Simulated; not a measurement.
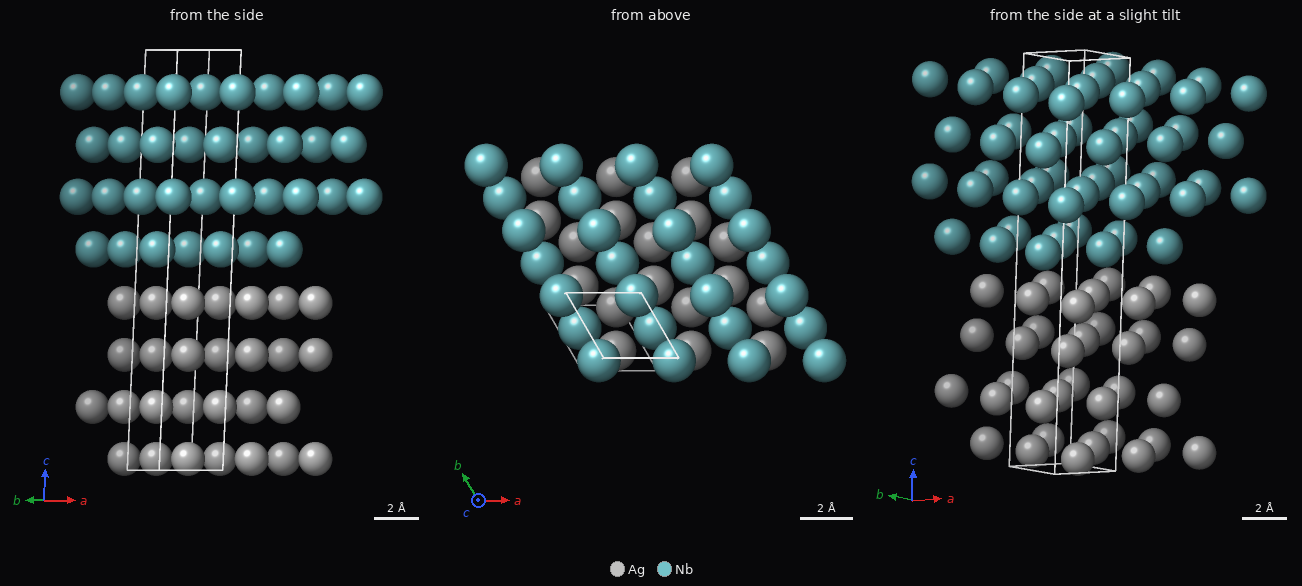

A spheres-only picture of a periodic stack of two materials, seen from the side, from above and from the side at a slight tilt; the box is the simulation cell in a reduced setting, and 3×3 cells are drawn in the plane (a layer on the cell's face shows at both ends).

Question: What does the stack consist of?

Answer: Ag (1 1 1) (Fm-3m, 4 atoms) and Nb (1 1 1) (Fm-3m, 4 atoms).

Question: Give the in-plane cell and the period of the stack.

Answer: The in-plane vectors are 2.93 and 2.93 Å long, those of Ag, to which Nb is strained; the stack repeats after 19.3 Å.

The atoms and the stacking vector were relaxed with DFT PBE, scalar-relativistic, plane waves, PAW, the in-plane cell held. The two parents, named as they started, are listed structures, not always the stable forms, and thin layers can change their stacking on relaxation.

Cost: the PBE cell relaxation behind this (8 atoms in its input) took 10 min of wall time on one thread of Intel Xeon at 2.5 GHz (Skylake/Cascade Lake), with a peak memory of 0.91 GiB. The host was shared with other jobs. The program was a development build.
